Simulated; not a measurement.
## Li2SiPbS4: optical spectrum from first principles

Wanted: where Li2SiPbS4 starts to absorb, how strongly, and its refractive index.

Calculated with an electronic-structure code; DFT, r2SCAN, plane-wave PAW, default files, scalar-relativistic, independent-particle optical response without local fields.

## 1. The starting structure

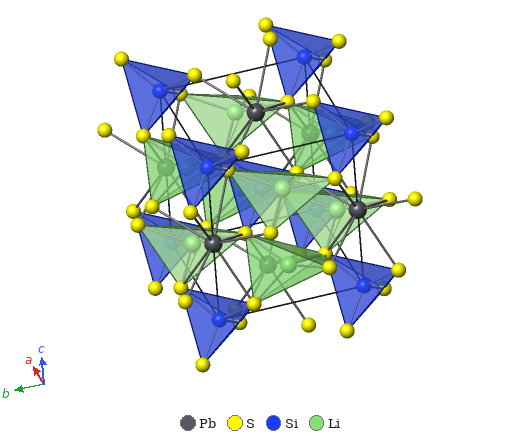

The cell as given, from a free direction (lead dark grey, sulfur yellow, silicon blue, lithium green). This picture shows the conventional cell, with its axes. Some periodic images of atoms are drawn too.

## 2. Ground state and bands

First the ground state: is it a metal or has it a gap?

This step: DFT, r2SCAN, plane-wave PAW, default files, scalar-relativistic, ground state.

File input.yaml:

```yaml
crystal:
  lattice:
    - [-3.2309, 3.2309, 3.86665]
    - [3.2309, -3.2309, 3.86665]
    - [3.2309, 3.2309, -3.86665]
  atoms:
    - { symbol: Pb, position: [0.5, 0.5, 0.0] }
    - { symbol: S, position: [0.03401, 0.65219, 0.0] }
    - { symbol: S, position: [0.96599, 0.96599, 0.61818] }
    - { symbol: S, position: [0.65219, 0.03401, 0.0] }
    - { symbol: S, position: [0.34781, 0.34781, 0.38182] }
    - { symbol: Si, position: [0.0, 0.0, 0.0] }
    - { symbol: Li, position: [0.25, 0.75, 0.5] }
    - { symbol: Li, position: [0.75, 0.25, 0.5] }
kpoints:
  mp_grid: { grid: [5, 5, 5] }
  band_path:
    path:
      - [[0.0, 0.0, 0.0], [0.0, 0.0, 0.5], [-0.34909796, 0.34909796, 0.5], [-0.42454898, 0.42454898, 0.42454898], [0.0, 0.0, 0.0], [0.5, 0.5, -0.5], [0.42454898, 0.57545102, -0.42454898], [0.0, 0.5, 0.0], [0.25, 0.25, 0.25], [0.5, 0.5, -0.34909796], [0.5, 0.5, -0.5]]
      - [[0.0, 0.0, 0.5], [0.25, 0.25, 0.25]]
    npoints: 4
scf:
  occupations: { method: fermi_dirac, width: 0.05 }
  n_extra_bands: 12
hamiltonian:
  xc: r2scan
  pseudopotentials: { kind: paw }
output:
  forces: true
  stress: true
  populations: true
  write_bands: true
```

Run with:

```
$ dft run input.yaml --threads 4 --pin off --max-ram 8192MiB --backend cpu --events-out ev --progress --plain --runs-dir out
```

Numbers of over 12 decimals in the logs are rounded to 6 here.

The program printed:

```text
scf.n_extra_bands = 12 over 24 filled bands (N_el = 48.0): the run solves 36 bands
Engine: dft, x86_64-unknown-linux-gnu
Pseudopotentials: kind: paw
Pseudopotential: Pb, paw, valence charge 14, recommended cutoff 500 eV (meta_gga), Pb.paw
Pseudopotential: S, paw, valence charge 6, recommended cutoff 500 eV (meta_gga), S.paw
Pseudopotential: Si, paw, valence charge 4, recommended cutoff 500 eV (meta_gga), Si.paw
Pseudopotential: Li, paw, valence charge 3, recommended cutoff 500 eV (meta_gga), Li.paw
Functional definition: r2SCAN
  parameter k0 = 0.174
  parameter k1 = 0.065
  parameter a1 = 4.9479
  exchange = r2scan_x(k0 = k0, k1 = k1, a1 = a1)
  correlation = r2scan_c
Crystal: 8 atoms, lattice volume = 161.451 Å³
Basis set: ecut = 500 eV, 4083 PW (Γ), exchange–correlation on 180×180×180 points (64 copies of the dense FFT grid, shifted against one another)
Bands: 36, of which v1, the nominal top of the filled ones, is band 24 counted from 1 (23 counted from 0)
Symmetry: 8 space group operations
Space group: I-42m (ITA 121), of the structure as read, at distance tolerance 5.4e-5 Å
k-points: 18 of 125 (time reversal used)
Non-local potential: Pb, projectors of the file, l = 0: 2, l = 1: 2, l = 2: 2, l = 3: 2
Non-local potential: S, projectors of the file, l = 0: 2, l = 1: 2, l = 2: 2
Non-local potential: Si, projectors of the file, l = 0: 2, l = 1: 2, l = 2: 2
Non-local potential: Li, projectors of the file, l = 0: 3, l = 1: 2, l = 2: 1
PAW form: soft (Blöchl's): semilocal exchange-correlation on the pseudo side does not see the compensation charge
PAW frozen core: Pb, regenerated for the run's functional (the file was generated under x = pbe(κ = 0.804, μ = 0.219515), c = pbe(β = 0.066725))
PAW frozen core: S, regenerated for the run's functional (the file was generated under x = pbe(κ = 0.804, μ = 0.219515), c = pbe(β = 0.066725))
PAW frozen core: Si, regenerated for the run's functional (the file was generated under x = pbe(κ = 0.804, μ = 0.219515), c = pbe(β = 0.066725))
PAW one-centre angular grid: Pb, 590 points (default); XC on 160 Gauss nodes
PAW one-centre angular grid: S, 302 points (default); XC on 160 Gauss nodes
PAW one-centre angular grid: Si, 302 points (default); XC on 160 Gauss nodes
PAW one-centre angular grid: Li, 302 points (default); XC on 327 of its mesh's 2665 points in the sphere
Initial density: superposition of atomic densities (neutral atoms: chi_scale 0, normalization atom), corrected by the library's trained network
Initial wavefunctions: pseudopotential atomic-orbital guess
Functional: x = r2scan, c = r2scan; τ floored in thin density (d = 2e-4 eV/Å³)
SCF iter   1: F=—  HF=-16602.108922 eV  |F-HF|=—  |Δ(HF+E_count)|=         —  Δρ=5.11e-3  dr2=3.61e-2  dr2_τ=5.07e-2  ethr=1.77e-3  ⟨swp⟩=7.4  Hψ=3473  notcnv=0  defer=25
preconditioner: auto → Resta (q_TF=auto, 2.229 Å⁻¹)  ε∞=2.9  [insulator: Δε(μ)=2.814 eV  Ē_g=13.962 eV  σ=0.050 eV  W_gap=1.00  n_scr=26 (ndim 8)  ℏωp=19.4 eV  f_vac=0.005  D(μ)=0.00/eV (n_scr^D=0)  ε∞_Penn≈2.9]
SCF iter   2: F=—  HF=-16602.195414 eV  |F-HF|=—  |Δ(HF+E_count)|=   8.65e-2  Δρ=2.71e-3  dr2=8.93e-3  dr2_τ=2.42e-4  ethr=7.53e-5  ⟨swp⟩=2.1  Hψ=1320  notcnv=0  defer=86
SCF iter   3: F=—  HF=-16602.194109 eV  |F-HF|=—  |Δ(HF+E_count)|=   1.30e-3  Δρ=7.52e-4  dr2=6.77e-4  dr2_τ=4.02e-5  ethr=1.86e-5  ⟨swp⟩=2.0  Hψ=958  notcnv=0  defer=86
SCF iter   4: F=—  HF=-16602.194179 eV  |F-HF|=—  |Δ(HF+E_count)|=   6.98e-5  Δρ=1.14e-4  dr2=1.45e-5  dr2_τ=9.54e-7  ethr=1.41e-6  ⟨swp⟩=3.0  Hψ=1020  notcnv=0  defer=86
SCF iter   5: F=—  HF=-16602.194171 eV  |F-HF|=—  |Δ(HF+E_count)|=   8.35e-6  Δρ=2.38e-5  dr2=7.86e-7  dr2_τ=3.61e-8  ethr=3.03e-8  ⟨swp⟩=3.0  Hψ=1131  notcnv=0  defer=86
SCF iter   6: F=-16602.194172 eV  HF=-16602.194172 eV  |F-HF|=1.62e-8  |Δ(HF+E_count)|=   6.48e-7  Δρ=5.58e-6  dr2=5.71e-8  dr2_τ=4.73e-9  ethr=2.08e-10  ⟨swp⟩=11.9  Hψ=3642  notcnv=0
SCF 1 converged in 6 iterations: F = -16602.194172 eV  dr2 = 5.71e-8
  greatest PAW one-centre occupation: 0.999 electrons in one spin orbital (limit 2), on the Li atom at site 7 (counted from 0), in its partial waves of l = 0
NSCF: frozen V_eff on 46 k-points
SCF converged after 6 iterations
Free energy (F): -16602.194172 eV
Harris-Foulkes:  -16602.194172 eV  (|F-HF|=1.62e-8)
Internal energy: -16602.194172 eV  (E = F + TS)
E sigma→0 (E₀):  -16602.194172 eV
Fermi energy:    6.221308 eV
--- Per-component energies (eV) ---
  E_band       = -293.321304
  E_kinetic    = 802.853160
  E_local      = -2040.674335  (includes V_loc(G=0)·N_el)
  E_nonlocal   = 420.921211
  E_hartree    = 745.768330
  E_xc         = -651.717294
  E_vxc        = -608.166292  (∫ρ·V_xc dr)
  E_paw        = -13431.469456  (= ΣΔE_a)
  E_vpaw       = -392.212693  (= ΣTr[D̂ρ^β])
  E_aug_tail   = -0.000182  (compensation charges beyond the density's cutoff)
  E_vtau       = 32.419736  (kinetic-family band-sum trace: ∫τ·v_τ [+ j·A + Jᵃ·Aᵃ] dr)
  E_ewald      = -2448.325609
  E_core_change = 0.450002  (= ΣΔE_core)
  E_smearing   = -0.000000  (= −TS)
  E_closure    = 0.000000  (closes the sum)
  Σ components = -16602.194172   (vs F -16602.194172, Δ=0.00e0)
--- Forces (eV/Å), atoms counted from 1 ---
  atom   1  Pb    -0.00000000    -0.00000000    -0.00000000
  atom   2  S     -0.01786631     0.01786631    -0.04824009
  atom   3  S     -0.01786631    -0.01786631     0.04824009
  atom   4  S      0.01786631    -0.01786631    -0.04824009
  atom   5  S      0.01786631     0.01786631     0.04824009
  atom   6  Si    -0.00000000     0.00000000     0.00000000
  atom   7  Li    -0.00000000     0.00000000     0.00000000
  atom   8  Li    -0.00000000     0.00000000     0.00000000
  max |Σ_I F_I| component: 5.37e-17 eV/Å
--- Stress (GPa, compression-positive) ---
        0.451560      -0.000000       0.000000
        0.000000       0.451560      -0.000000
        0.000000      -0.000000       0.725023
  P = ⅓ Tr σ = 0.5427 GPa (5.427 kbar)
--- Band table (eV; the first three rows and the last of 18) ---
  k-point 0: bands = [... 20 lower, 3.4749, 3.6939, 4.0523, 4.0523, 8.4929, 10.2180, 10.3417, 10.3417, ... 8 higher]
  k-point 1: bands = [... 20 lower, 3.5615, 3.6012, 3.9875, 4.0412, 8.4961, 9.1221, 9.7244, 10.3074, ... 8 higher]
  k-point 2: bands = [... 20 lower, 3.6265, 3.6737, 4.1992, 4.2489, 8.1236, 8.9102, 9.4199, 9.8274, ... 8 higher]
  k-point 17: bands = [... 20 lower, 3.9241, 4.4437, 4.6427, 4.7651, 7.6595, 8.0977, 8.8795, 9.1958, ... 8 higher]
--- Löwdin populations: 8 sites ---
  site symbol       q [e]
     0     Pb     13.3330
     1      S      6.5836
     2      S      6.5836
     3      S      6.5836
     4      S      6.5836
     5     Si      3.2391
     6     Li      2.3440
     7     Li      2.3440
  spilling = 0.008449 (of n_electrons = 48.000000)
```

Run time: 13 s. Hardware: 4 threads of Intel Xeon at 2.70GHz, shared host; peak memory 0.9 GiB; 47 s of CPU time.

The column dr2 measures how far the density is from self-consistency, as an energy; F and HF (Harris–Foulkes) agree once it is small.

This step gave:

```
free energy                  : -16602.1942 eV
Fermi energy                 : 6.221 eV
gap by band count            : 2.827 eV
electrons                    : 48
symmetry operations          : 8
pressure                     : 0.5427 GPa
gap on the k-mesh            : 2.827 eV
volume                       : 161.5 Å³
gap on the path              : 2.696 eV
least direct gap on the path : 2.737 eV
```

There is a gap, 2.70 eV on the path, so no carriers' term is needed. The cell is left with a pressure of 0.5 GPa and forces up to 0.05 eV/Å, as it stands unrelaxed at this level.

Electronic bands along the path, in eV, zero at the Fermi level; v1 is the highest filled band, c1 the lowest empty one:

```csv
point,v4,v3,v2,v1,c1,c2,c3,c4
Γ,-2.75,-2.53,-2.17,-2.17,2.27,4.00,4.12,4.12
X,-2.52,-2.42,-2.12,-1.94,2.20,2.34,3.19,3.67
Y,-2.26,-1.81,-1.61,-1.54,1.49,2.01,2.69,2.84
S,-2.18,-1.75,-1.51,-1.50,1.54,1.86,2.55,2.81
Γ,-2.75,-2.53,-2.17,-2.17,2.27,4.00,4.12,4.12
Z,-1.88,-1.74,-1.74,-1.37,1.85,1.85,2.39,2.40
S1,-2.18,-1.75,-1.51,-1.50,1.54,1.86,2.55,2.81
N,-2.46,-2.32,-2.19,-1.32,1.59,1.94,3.23,3.53
P,-2.56,-2.30,-2.30,-2.06,2.36,2.47,2.47,4.57
Y1,-2.26,-1.81,-1.61,-1.54,1.49,2.01,2.69,2.84
Z,-1.88,-1.74,-1.74,-1.37,1.85,1.85,2.39,2.40
jump to X,-2.52,-2.42,-2.12,-1.94,2.20,2.34,3.19,3.67
P,-2.56,-2.30,-2.30,-2.06,2.36,2.47,2.47,4.57
```

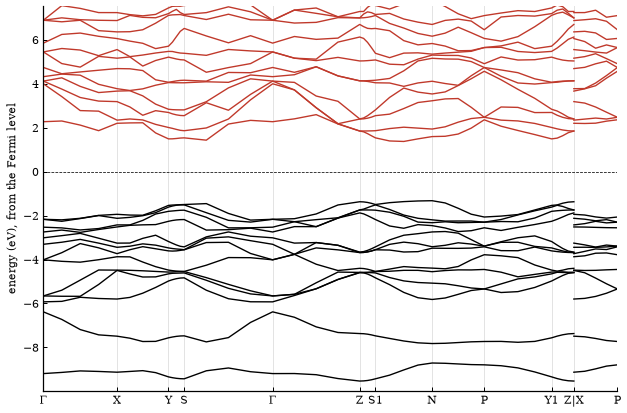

Electronic bands along the path; lines of filled and empty bands in two colours.

## 3. Spectrum

The spectrum is a sum over vertical transitions between filled and empty bands at the fixed density, so many empty bands are needed.

This step: DFT, r2SCAN, plane-wave PAW, default files, scalar-relativistic, independent-particle optical response without local fields.

input.yaml, the sections that differ from step 2:

```yaml
kpoints:
  mp_grid: { grid: [5, 5, 5] }
scf:
  occupations: { method: fixed }
output:
  optics:
    e_range: [0, 14]
    de: 0.05
    sigma: 0.1
    nscf_kmesh: { grid: [6, 6, 6] }
    bands: { spectra_wanted_up_to: 14 }
# crystal, hamiltonian: as in step 2
```

The program printed:

```text
[...]
Crystal: 8 atoms, lattice volume = 161.451 Å³
Basis set: ecut = 500 eV, 4083 PW (Γ), exchange–correlation on 180×180×180 points (64 copies of the dense FFT grid, shifted against one another)
Bands: 32, of which v1, the nominal top of the filled ones, is band 24 counted from 1 (23 counted from 0)
Symmetry: 8 space group operations
[...]
k-points: 18 of 125 (time reversal used)
[...]
SCF iter   1: F=—  HF=-16602.109432 eV  |F-HF|=—  |Δ(HF+E_count)|=         —  Δρ=5.08e-3  dr2=3.47e-2  dr2_τ=5.09e-2  ethr=1.77e-3  ⟨swp⟩=5.0  Hψ=2302  notcnv=0  defer=99
[...]
SCF iter   9: F=-16602.194172 eV  HF=-16602.194172 eV  |F-HF|=7.28e-12  |Δ(HF+E_count)|=  6.55e-11  Δρ=4.76e-8  dr2=5.94e-12  dr2_τ=2.22e-13  ethr=1.00e-12  ⟨swp⟩=11.7  Hψ=2862  notcnv=0
SCF 1 converged in 9 iterations: F = -16602.194172 eV  dr2 = 5.94e-12
[...]
NSCF: frozen V_eff on 30 k-points
[...]
output.optics: what the bands over the 71 summed would add to eps1, eps2 and the energy-loss function is held between a lower and an upper bound (8 Lanczos steps). eps1, eps2 and their loss function (loss_summed_bands) are given on every row as the summed bands alone make them. Along an axis, on a row where the two bounds hold the loss function to about 1 % of the greater of itself and 0.5 % of |1/eps|, its cell (loss_completed) is given, with the completed eps1 and eps2 that it is formed of (a cell that is left empty reads nan in the table and null in the record). The two bounds hold it so along every axis on all 281 rows up to 14.000 eV. [rest of the remark cut]
SCF converged after 9 iterations
Free energy (F): -16602.194172 eV
[...]
Internal energy: -16602.194172 eV  (E = F + TS)
E sigma→0 (E₀):  -16602.194172 eV
Fermi energy:    4.809001 eV
[...]
--- Band table (eV; the first three rows and the last of 18) ---
  k-point 0: bands = [... 20 lower, 3.4748, 3.6939, 4.0522, 4.0522, 8.4929, 10.2180, 10.3417, 10.3417, ... 4 higher]
  k-point 1: bands = [... 20 lower, 3.5615, 3.6012, 3.9874, 4.0411, 8.4962, 9.1222, 9.7244, 10.3074, ... 4 higher]
  k-point 2: bands = [... 20 lower, 3.6264, 3.6737, 4.1992, 4.2489, 8.1237, 8.9102, 9.4199, 9.8274, ... 4 higher]
  k-point 17: bands = [... 20 lower, 3.9240, 4.4437, 4.6427, 4.7651, 7.6595, 8.0977, 8.8795, 9.1958, ... 4 higher]
```

Elapsed: 1.7 min, on 4 threads; peak memory 2 GiB.

Numbers from this step:

* electronic dielectric constant ε∞, mean over x, y and z (by symmetry where fewer were run): 6.715
* absorption onset, first axis (α over 10⁴ cm⁻¹, or the direct gap if that lies higher): 2.821 eV
* main peak of Im epsilon, first axis: 3.810 eV
* photocurrent from vertical transitions in a film 500 nm thick on a perfect mirror (two passes), AM1.5G, no front reflection, all carriers collected: 2.950 mA/cm²
* least direct gap on the mesh: 2.821 eV
* bands summed: 71
* spectra valid up to: 21.06 eV
* program's estimate of the k-sum error in Im epsilon: 0.06 %
* electrons in the f-sum: 35.86

The Im ε has structure finer than the step of the table below, so its rows give means over 1 eV, whole bins alone (the curve runs from 0 to 14 eV). Peaks (eV: height): E ∥ x or y 3.8: 9.85, 4.5: 8.45, 7.2: 7.95; E ∥ z 4.0: 10.7, 7.5: 7.93.

Table of Im ε by photon energy; means over each step:

```csv
photon energy (eV),E ∥ x or y,E ∥ z
2,2.0e-5,0
3,3.65,3.04
4,7.89,8.77
5,6.31,6.71
6,5.20,7.01
7,7.26,7.22
8,6.46,5.70
9,4.31,4.61
10,4.31,3.06
11,2.97,2.29
12,1.85,1.43
13,1.18,1.23
```

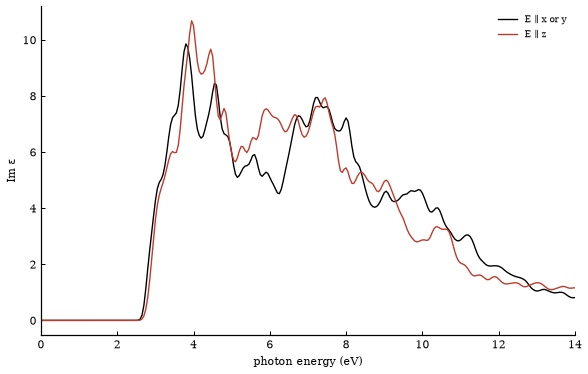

Im ε, plotted against photon energy.

The Re ε by photon energy:

```csv
photon energy (eV),E ∥ x or y,E ∥ z
0,6.69,6.77
1,6.94,7.02
2,8.00,8.04
3,11.9,12.4
4,4.46,6.89
5,2.50,2.88
6,3.02,2.91
7,2.95,1.87
8,-0.355,-0.902
9,-0.229,-1.05
10,-1.39,-1.18
11,-1.50,-1.84
12,-1.53,-1.09
13,-1.17,-0.622
14,-0.729,-0.548
```

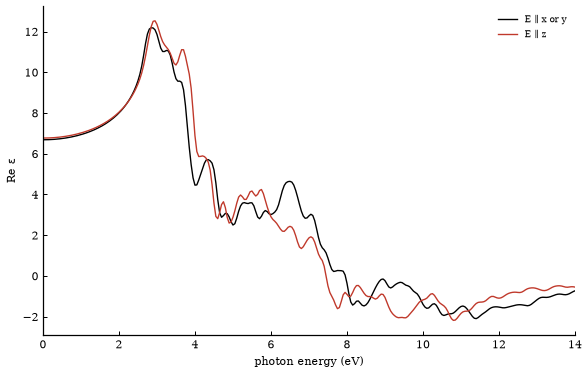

Re ε against photon energy.

(Continued in part 2 of 2.)

[Logs are printed without paths, hosts, clocks, repeated set-up lines and the standing remarks that a program may print on its own settings, such as how far it seeks lower states.]

[Hosts, paths, dates, database ids (printed as entryN), source tags and the programs' standing remarks are cut or masked in the printed files.]
